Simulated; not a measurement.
# Monolayer VOF2: surface electronic structure, part 3 of 4

Aim: the bands that angle-resolved photoemission would see on monolayer VOF2, and the vacuum level.

DFT, r2SCAN+U, plane-wave PAW, default files, scalar-relativistic.

So far, gap on the k-mesh (eV): step 2 (the crystal that the slab is cut from) 2.02.

### 4. Layer-resolved bands, DOS and potential

The main run: bands along the zone's path, the projected DOS and the planar potential.

input.yaml

```yaml
crystal:
  lattice:
    - [3.731866115, 0.0, 0.0]
    - [0.0, 3.085137196, 0.0]
    - [0.0, 0.0, 17.4951214101]
  atoms:
    - { symbol: F, position: [0.5226920426, 0.0197785322, 0.5689211233] }
    - { symbol: V, position: [0.4608318022, 0.519778769, 0.5], spin: 2.0 }
    - { symbol: O, position: [0.0263521126, 0.519778769, 0.5] }
    - { symbol: F, position: [0.5226920426, 0.0197790058, 0.4310788767] }
magnetization:
  spin_polarized: true
kpoints:
  mp_grid: { grid: [8, 8, 1] }
scf:
  occupations: { method: fermi_dirac, width: 0.02 }
  n_extra_bands: 8
hamiltonian:
  xc: r2scan
  pseudopotentials: { kind: paw }
  hubbard: [{ species: V, l: d, u_eff: 1.6 }]
output:
  forces: true
  write_potential: true
  volumetric_format: []
  efg: { contact_densities: true }
  dos:
    projected: true
    de: 0.05
    e_range: [-30, 12]
    method: { smearing: { sigma: 0.12, scheme: gaussian } }
  eigenstates:
    kpoints:
      - [0.5, 0.0, 0.0]
      - [0.45, 0.0, 0.0]
      - [0.4, 0.0, 0.0]
      - [0.35, 0.0, 0.0]
      - [0.3, 0.0, 0.0]
      - [0.25, 0.0, 0.0]
      # [... 40 more points ...]
      - [0.5, 0.07142857, 0.0]
      - [0.5, 0.03571429, 0.0]
    e_range: [-8.0, 6.0]
    unfold:
      supercell_matrix: [[1, 0, 0], [0, 1, 0], [0, 0, 1]]
      layers:
        axis: 3
        edges: [0.200056, 0.400112, 0.414401, 0.585599, 0.599888, 0.799944]
```

The run is started by

```
> dft run input.yaml --threads 2 --pin off --max-ram 4096MiB --backend cpu --events-out ev --progress --plain --runs-dir out
```

Numbers of over 12 decimals in the logs are rounded to 6 here.

The log of the run:

```text
Warning: the atoms were moved onto the symmetric positions of the space group found under crystal.symmetry.tolerance 1.0e-5 (fractional; no operation is sought that the atoms, as they stand in a round, miss by more than twice it, and no atom is moved by as much as it), and the run uses the moved positions. Before a round's move an operation carried an atom to 1.46e-6 Å from where it should land, the largest such dist [...]
[...]
Crystal: 4 atoms, lattice volume = 201.427 Å³
Basis set: ecut = 500 eV, 5125 PW (Γ), exchange–correlation on 120×96×512 points (64 copies of the dense FFT grid, shifted against one another)
Bands: 25, of which v1, the nominal top of the filled ones, is band 17 counted from 1 (16 counted from 0)
Symmetry: 4 space group operations
[...]
k-points: 25 of 64 (time reversal used)
[...]
Starting moments: Σ|m| = 2 μB on 1 of 4 sites
[...]
SCF iter   1: F=—  HF=-5109.915378 eV  |F-HF|=—  |Δ(HF+E_count)|=         —  Δρ=6.03e-2 (↑6.03e-2 ↓4.33e-2)  dr2=1.84e1  dr2_τ=3.34e-1  dr2_m=9.08e-1  M=1.000 μB ∫|m|=1.252 μB  β_m=0.30  ethr=3.10e-3  ⟨swp⟩=6.9  Hψ=6049  notcnv=0
[...]
SCF iter  16: F=-5107.100593 eV  HF=-5107.100593 eV  |F-HF|=5.19e-8  |Δ(HF+E_count)|=   4.02e-7  Δρ=8.07e-7 (↑7.96e-7 ↓8.07e-7)  dr2=2.05e-9  dr2_τ=1.26e-10  dr2_m=2.85e-10  M=1.000 μB ∫|m|=1.380 μB  ethr=7.21e-11  ⟨swp⟩=10.8  Hψ=7867  notcnv=0
SCF 1 converged in 16 iterations: F = -5107.100593 eV  dr2 = 2.05e-9
[...]
SCF converged after 16 iterations
Magnetization: 1.0000 μB (17.0000 up, 16.0000 down)
Absolute magnetization: 1.3804 μB (∫|ρ↑−ρ↓|, with the PAW one-centre terms)
[...]
Per-site moments (μB) at R_I (Å): [(0.00860635, 0.813235), (0.768281, 0.668836), (-0.142149, 0.668836), (0.00860635, 0.813235)]
Free energy (F): -5107.100593 eV
[...]
Internal energy: -5107.100593 eV  (E = F + TS)
E sigma→0 (E₀):  -5107.100593 eV
Fermi energy:    -4.056817 eV
[...]
--- Forces (eV/Å), atoms counted from 1 ---
  atom   1  F      0.00033463     0.00000000     0.00414726
  atom   2  V      0.00194562     0.00000000     0.00000000
  atom   3  O     -0.00251317     0.00000000    -0.00000000
  atom   4  F      0.00033463     0.00000000    -0.00414726
  max |Σ_I F_I| component: 1.02e-4 eV/Å
[...]
atom   1  F  V_zz =    +8.059567   η = 0.8547   by run symmetry: allowed
[...]
atom   2  V  V_zz =    +2.337105   η = 0.4190   by run symmetry: allowed
[...]
atom   3  O  V_zz =    -0.418611   η = 0.9688   by run symmetry: allowed
[...]
atom   4  F  V_zz =    +8.059567   η = 0.8547   by run symmetry: allowed
[...]
--- Band table (eV; the first three rows and the last of 50) ---
  k-point 0 ↑: bands = [... 13 lower, -7.2085, -7.1630, -6.6303, -5.1638, -2.8815, -2.7731, -1.4003, -0.0975, ... 4 higher]
  k-point 1 ↑: bands = [... 13 lower, -7.1972, -7.1299, -6.7299, -5.2114, -2.8822, -2.8240, -1.3613, -0.2606, ... 4 higher]
  k-point 2 ↑: bands = [... 13 lower, -7.3118, -7.0595, -6.9379, -5.3357, -2.9109, -2.8551, -1.3191, -0.5728, ... 4 higher]
  k-point 24 ↓: bands = [... 13 lower, -8.1075, -7.9874, -6.7665, -0.7276, -0.6785, -0.6771, -0.5699, 2.2897, ... 4 higher]
Occupation matrices written to <dir>
```

The job ended after 47 s (2 threads of Intel Xeon 6975P-C (Granite Rapids), shared host; peak memory 1.1 GiB; 92 s of CPU time).

Numbers from this step:

```
free energy         : -5107.1006 eV
Fermi energy        : -4.057 eV
site moments        : 0.008606, 0.7683, -0.1421, 0.008606 μB
symmetry operations : 4
```

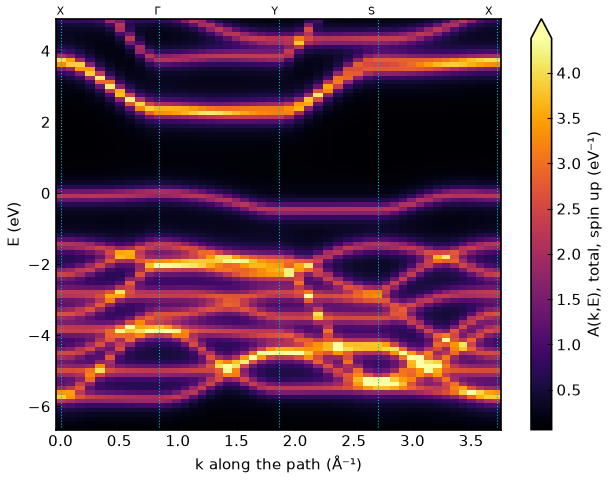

A(k,E), total, spin up over k along the path and E. Zero: valence-band maximum.

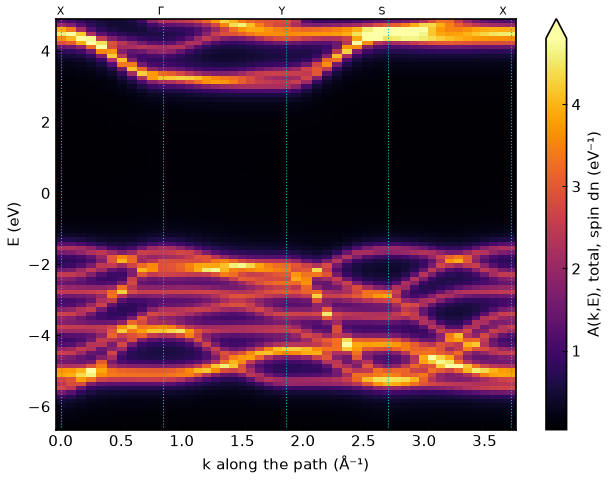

A(k,E), total, spin dn over k along the path and E. Zero: valence-band maximum.

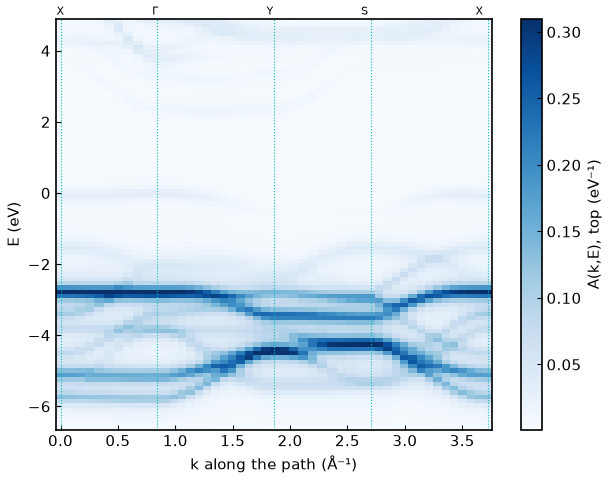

A(k,E), top over k along the path and E. Zero: valence-band maximum.

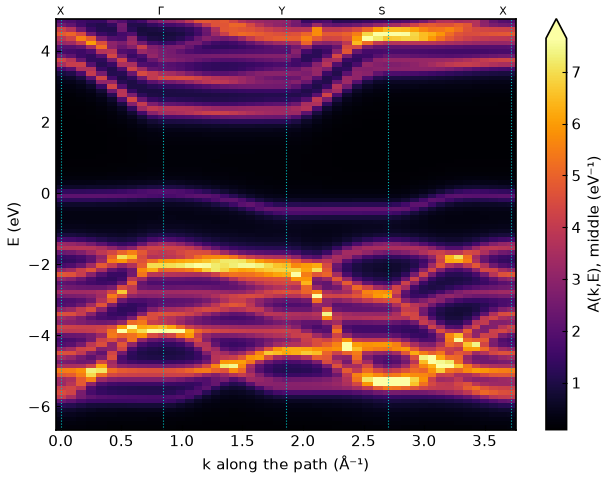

A(k,E), middle over k along the path and E. Zero: valence-band maximum.

Peaks of A(k,E) at the labelled points: for each region the eleven nearest the zero at most, each over 6 % of that point's highest, and the highest may be left out; weight and spread sum the levels within three half widths or 0.3 eV, so near peaks share levels. Peaks of the spectral function, the first 40 of 112 rows:

```tsv
point	weight on	E (eV)	A (1/eV)	weight near the peak	rms spread of levels (eV)
X	total	-5.03	6.407	4	0.193
X	total	-4.51	5.079	2	0.022
X	total	-3.81	5.137	4	0.214
X	total	-3.39	5.233	4	0.214
X	total	-2.79	4.829	2	0.037
X	total	-2.29	4.884	2	0.015
X	total	-1.51	4.106	2	0.052
X	total	-0.07	2.25	1	0
X	total	3.69	4.574	2	0.003
X	total	4.51	5.024	3	0.121
X	top	-5.73	0.13	0.058	0.05
X	top	-5.11	0.175	0.088	0.08
X	top	-4.51	0.08	0.029	0.022
X	top	-3.81	0.08	0.066	0.211
X	top	-3.39	0.111	0.066	0.211
X	top	-2.79	0.317	0.154	0.037
X	top	-1.51	0.041	0.018	0.052
X	top	-0.07	0.034	0.015	0
X	top	4.29	0.022	0.011	0.092
X	middle	-5.01	5.535	2.512	0.06
X	middle	-4.51	4.605	1.829	0.022
X	middle	-3.81	4.567	3.546	0.214
X	middle	-3.39	4.565	3.546	0.214
X	middle	-2.79	3.376	1.301	0.037
X	middle	-2.29	4.694	1.982	0.015
X	middle	-1.51	3.833	1.873	0.052
X	middle	-0.07	2.074	0.923	0
X	middle	3.69	4.541	1.99	0.003
X	middle	4.51	4.963	2.945	0.12
Γ	total	-5.03	5.537	3	0.08
Γ	total	-3.85	8.97	5	0.168
Γ	total	-3.41	5.26	4	0.219
Γ	total	-2.81	4.894	2	0.037
Γ	total	-2.01	7.448	5	0.203
Γ	total	-1.59	4.367	4	0.228
Γ	total	0.01	2.28	1	0
Γ	total	2.35	3.953	2	0.054
Γ	total	3.27	4.633	2	0.014
Γ	total	3.77	3.092	2	0.144
Γ	total	4.03	2.933	2	0.144
```

The DOS has structure finer than the step of the table below, so its rows give means over 2.5 eV, whole bins alone (the curve runs from -25.6 to 9.38 eV). Peaks (eV: height): total -23.32: 7.75, -4.92: 6.90, -2.82: 6.53, -1.92: 6.70; F 2p -4.92: 5.15, -4.52: 4.48, -4.12: 4.07, -2.82: 5.66; O 2p -5.22: 0.974, -3.92: 0.968, -1.92: 4.13, 3.48: 0.758; V 3d -0.12: 1.79, 3.38: 2.60, 3.78: 2.18, 4.48: 4.72; V 4p* 8.78: 1.34.

* holds the states left over by the projection beside any projected weight of its own. The DOS by E, zero at the valence-band maximum; means over each step; 7 of 8 lines; values in states/eV/cell:

```tsv
E (eV)	total	F 2p	O 2p	V 3d	V 4p*	V 4s	F 2s
-22.5	1.41	0.00424	0.00125	0.0336	0.0103	0.0302	1.33
-20.0	0	0	0	0	0	0	0
-17.5	0.800	0.00161	5.1e-4	0.0530	0.0151	0.0364	0.00218
-15.0	0	0	0	0	0	0	0
-12.5	0	0	0	0	0	0	0
-10.0	0	0	0	0	0	0	0
-7.5	0	0	0	0	0	0	0
-5.0	3.68	2.54	0.534	0.506	0.0357	0.0366	0.0177
-2.5	3.52	1.85	1.31	0.311	0.0255	0.00459	0.00517
0.0	0.401	0.0598	0.00661	0.327	0.00452	0.00271	3.1e-4
2.5	1.15	0.0477	0.229	0.851	0.0201	0.00237	0.00295
5.0	2.22	0.211	0.186	1.70	0.0442	0.0249	0.0319
7.5	0.573	0.0210	0.0519	0.139	0.262	0.0763	0.0101
```

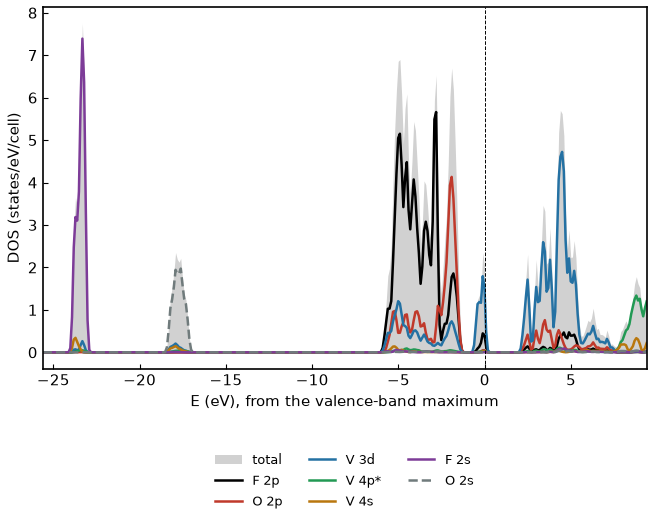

DOS against E.

Sums over each group's atoms; a table of it gives point samples, which can step over narrow peaks. The DOS of the group by E, zero at the valence-band maximum; 7 of 8 lines; values in states/eV:

```tsv
E (eV)	layer 1: F 2p	layer 3: F 2p	layer 2: O 2p	layer 2: V 3d	layer 2: V 4s	layer 2: O 2s	layer 1: F 2s
-10	0	0	0	0	0	0	0
-5	2.44	2.44	0.525	1.14	0.0652	0.00701	0.0224
0	0.140	0.140	0.0344	1.08	0.0163	4.0e-4	1.0e-3
5	0.197	0.197	0.0785	1.72	0.0236	0.0176	0.0161
```

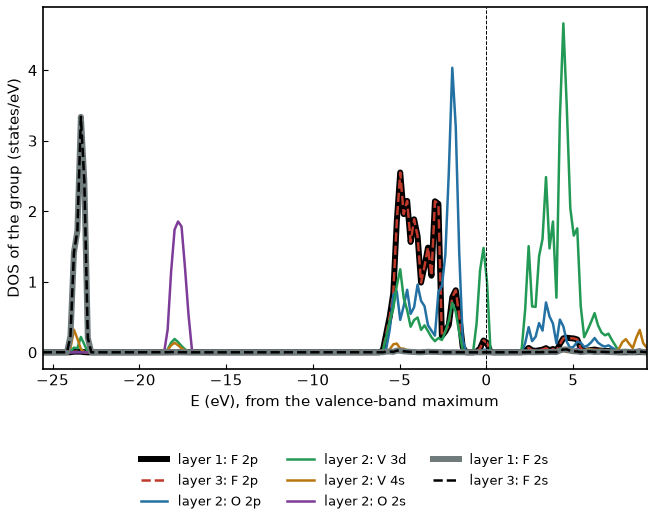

DOS of the group, plotted against E.

Simulated valence spectra by photon energy, shown to 13 eV, since a deeper line would dwarf them at some energies; the 100 % can be that line's tail at the edge; this run's widths, added to any smearing of the DOS itself: Gaussian 0.35 eV, Lorentzian 0.2 eV. Table of intensity by binding energy, zero at the valence-band maximum; values in % of the maximum within 13 eV:

```tsv
binding energy (eV)	21.2 eV	40.8 eV	250 eV	1486.7 eV	9251.7 eV
0	13.6	16.0	23.2	20.4	10.6
2	97.4	80.3	62.2	53.1	25.4
4	72.2	79.3	74.4	68.4	41.3
6	8.33	9.36	9.75	10.9	13.4
8	0.656	0.718	0.730	0.974	1.46
10	0.273	0.302	0.343	0.701	1.45
12	-	0.178	0.255	0.835	2.07
```

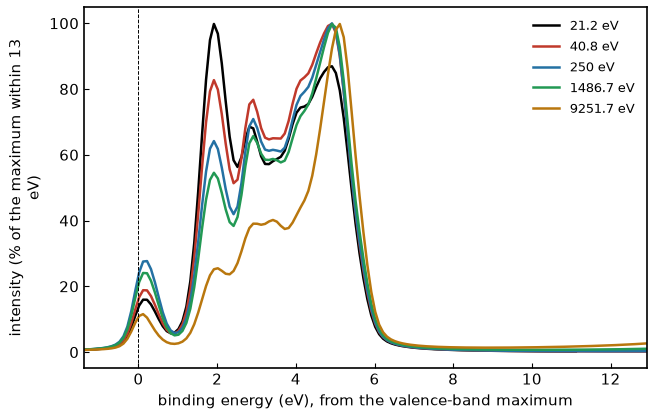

Intensity, plotted against binding energy.

Maxima picked by a test of local sharpness, so broad peaks and shoulders can be missing; peaks within 0.45 eV of a curve's cut are left out. Valence peaks, by row:

```tsv
photon energy (eV)	binding energy (eV)	height (% of the maximum within 13 eV)	main shell	its share (%)
21.2	4.893	87.07	F 2p	70.39
21.2	2.843	69	F 2p	70.37
21.2	1.943	100	O 2p	73.69
21.2	0.143	16.16	V 3d	68.12
40.8	23.34	19.5	F 2s	89.88
40.8	17.79	10.79	O 2s	82.07
40.8	4.893	100	F 2p	77.34
40.8	2.893	77.15	F 2p	81.84
40.8	1.943	82.74	O 2p	60.13
40.8	0.143	19.08	V 3d	70.35
250	23.34	187.7	F 2s	98.23
250	17.79	54.62	O 2s	93.2
250	4.893	100	F 2p	72.48
250	2.893	71.07	F 2p	83.26
250	1.893	64.22	O 2p	42.28
250	0.193	28.02	V 3d	82.53
1487	23.34	1407	F 2s	99.49
1487	17.74	343.9	O 2s	97.07
1487	4.943	100	F 2p	61.61
1487	3.443	58.75	F 2p	69.63
1487	2.893	65.78	F 2p	77.1
1487	1.943	54.56	F 2p	38.21
1487	0.143	24.39	V 3d	77.42
9252	23.34	4167	F 2s	99.19
9252	17.79	939.3	O 2s	94.74
9252	5.093	100	V 4s	36.51
9252	3.443	40.19	F 2p	35.03
9252	2.943	39.18	F 2p	44.66
9252	1.993	25.59	F 2p	27.04
9252	0.09297	11.64	V 4s	40.94
```

From the valence-band maximum. Table of planar mean, electrostatic potential by z:

```tsv
z (Å)	planar mean, electrostatic potential (eV)
0	8.14
1	8.14
2	8.14
3	8.14
4	8.14
5	8.14
6	8.11
7	5.72
8	-1.57
9	-8.40
10	0.779
11	7.91
12	8.13
13	8.14
14	8.14
15	8.14
16	8.14
17	8.14
```

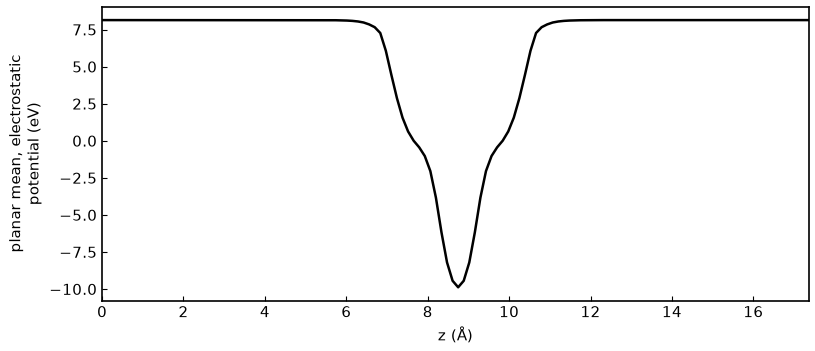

Planar mean, electrostatic potential, plotted against z.

The intensity has structure finer than the step of the table below, so its rows give means over 2.5 eV, whole bins alone (the curve runs from -25.6 to 1.38 eV). Peaks (eV: height): F K -4.72: 99.9; F K, E along x -3.62: 116, -1.92: 73.9; F K, E along y -4.82: 166; F K, E along z -4.82: 84.2, -2.92: 124; V L-alpha -17.92: 13.9, -4.92: 99.7, -2.02: 56.4, -0.22: 96.1.

Shapes are the site's partial DOS without matrix elements, which overweights lines from ligand s bands. The intensity by emission energy less the core level's binding energy, zero at the valence-band maximum; means over each step; 7 of 9 lines; values in % of the unpolarised maximum:

```tsv
emission energy less the core level's binding energy (eV)	F K	F K, E along x	F K, E along y	F K, E along z	V L-alpha	O K	O K, E along x
-22.5	0.126	0.0378	0.0344	0.306	3.95	0.0606	0.0515
-20.0	0.0434	0.0418	0.0440	0.0445	0.581	0.0194	0.0218
-17.5	0.0993	0.140	0.0896	0.0685	6.85	0.0472	0.0748
-15.0	0.0880	0.0829	0.0942	0.0868	0.248	0.0379	0.0433
-12.5	0.149	0.135	0.165	0.148	0.227	0.0617	0.0733
-10.0	0.320	0.269	0.373	0.317	0.429	0.123	0.159
-7.5	1.66	0.955	2.01	2.03	2.47	0.546	1.01
-5.0	66.9	46.2	97.7	56.9	66.5	23.1	41.7
-2.5	50.5	75.3	17.1	59.0	43.9	55.3	36.7
0.0	3.74	4.76	1.40	5.06	45.9	4.18	1.51
```

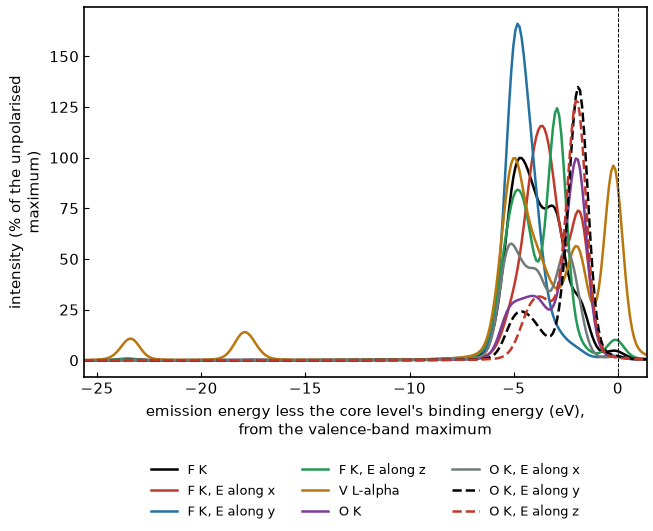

Intensity against emission energy less the core level's binding energy.

Recipe: projected DOS times atomic cross section and asymmetry factor (linear light, 0° from the polarisation), occupied states only, Fermi edge at 20 K, a Lorentzian width of 0.2 eV growing by 0 eV per eV of binding energy, and a resolution of 0.35 eV. Each atom is damped by exp[−depth/(λ cos θ)], θ = 60° from the normal, λ from the universal curve. Curves are cut 10 eV under the photon energy, above any shell that the free atom's threshold puts out of reach, or at the lower edge of the window: 11.2 eV at 21.2 eV, 25.6 eV at 40.8 eV, 25.6 eV at 250 eV, 25.6 eV at 1486.7 eV and 25.6 eV at 9251.7 eV. A star in tables and legends marks shells that hold the states left over by the projection (0.4 % of the filled ones), a stand-in for orbitals that the files don't project on. Matrix elements of the solid and inelastic losses aren't modelled, nor non-dipole terms, which matter above 3 keV.

Share of each shell in the spectrum's area (%), by photon energy:

```tsv
shell	21.2 eV	40.8 eV	250 eV	1486.7 eV	9251.7 eV
F 2s	0.0	4.3	30.2	64.9	74.4
F 2p	52.8	59.1	37.3	9.1	1.2
V 4s	0.0	0.1	0.2	1.0	3.1
V 3d	9.7	11.3	13.0	3.0	0.2
O 2s	0.0	2.8	10.8	20.1	20.8
O 2p	37.4	22.4	8.3	1.8	0.2
```

Cross sections used, in Mb an electron:

```tsv
shell	21.2 eV	40.8 eV	250 eV	1486.7 eV	9251.7 eV
F 2s	-	0.25	0.074	0.0014	8.0e-6
F 2p	2.0	1.6	0.039	1.3e-4	1.2e-7
V 4s	0.075	0.061	0.0062	2.5e-4	3.8e-6
V 3d	2.0	1.9	0.054	1.4e-4	6.8e-8
O 2s	-	0.40	0.059	9.4e-4	4.8e-6
O 2p	2.7	1.6	0.023	6.3e-5	5.3e-8
```

Regions along c: top from 10.5 to 14.0 Å, middle from 7.2 to 10.2 Å.

States with weight above 0.08 nearest the zero at X of the zone, within the window kept, -5.8 to 4.9 eV (levels that the program groups as degenerate share a row):

```tsv
E (eV)	weight, total	weight, top	weight, middle	spin
-3.40	1.00	0.02	0.88	up
-3.39	1.00	0.02	0.88	down
-2.83	1.00	0.08	0.65	up
-2.76	1.00	0.08	0.65	down
-2.30	1.00	0.00	0.99	down
-2.27	1.00	0.00	0.99	up
-1.57	1.00	0.01	0.94	down
-1.46	1.00	0.01	0.94	up
-0.07	1.00	0.01	0.92	up
3.69	1.00	0.00	0.99	up
```

States with weight above 0.08 nearest the zero at Γ of the zone, within the window kept, -5.8 to 4.9 eV (levels that the program groups as degenerate share a row):

```tsv
E (eV)	weight, total	weight, top	weight, middle	spin
-2.78	1.00	0.08	0.65	down
-2.24	1.00	0.01	0.97	down
-2.04	1.00	0.00	0.97	up
-2.00	1.00	0.01	0.97	up
-1.97	1.00	0.01	0.96	down
-1.61	1.00	0.00	1.00	down
-1.47	1.00	0.00	1.00	up
0.00	1.00	0.02	0.92	up
2.28	1.00	0.00	0.99	up
2.39	1.00	0.00	0.98	up
```

States with weight above 0.08 nearest the zero at Y of the zone, within the window kept, -5.8 to 4.9 eV (levels that the program groups as degenerate share a row):

```tsv
E (eV)	weight, total	weight, top	weight, middle	spin
-2.81	1.00	0.03	0.82	down
-2.52	1.00	0.01	0.95	down
-2.30	1.00	0.01	0.96	up
-2.22	1.00	0.00	0.99	down
-2.11	1.00	0.00	0.99	up
-2.00	1.00	0.00	0.99	down
-1.87	1.00	0.00	0.99	up
-0.48	1.00	0.00	0.99	up
2.22	1.00	0.00	0.99	up
2.40	1.00	0.01	0.97	up
```

States with weight above 0.08 nearest the zero at S of the zone, within the window kept, -5.8 to 4.9 eV (levels that the program groups as degenerate share a row):

```tsv
E (eV)	weight, total	weight, top	weight, middle	spin
-3.52	1.00	0.05	0.75	up
-3.47	1.00	0.05	0.76	down
-2.97	1.00	0.04	0.79	up
-2.94	1.00	0.04	0.78	down
-2.82	1.00	0.00	0.98	down
-2.79	1.00	0.00	0.98	up
-1.60	1.00	0.01	0.93	down
-1.47	1.00	0.01	0.93	up
-0.47	1.00	0.00	0.99	up
3.48	1.00	0.00	0.99	up
```

The largest force component on a free atom is 0.004 eV/Å, so the atoms are at rest for these settings too.

[end of part 3 of 4]

[Logs are printed without paths, hosts, clocks, repeated set-up lines and the standing remarks that a program may print on its own settings, such as how far it seeks lower states.]

[Hosts, paths, dates, database ids (printed as entryN), source tags and the programs' standing remarks are cut or masked in the printed files.]

[Maps of the electrostatic potential energy from the program leave out the sawtooth potential of an applied field or a dipole correction, so their vacuum need not be flat; work functions include it.]
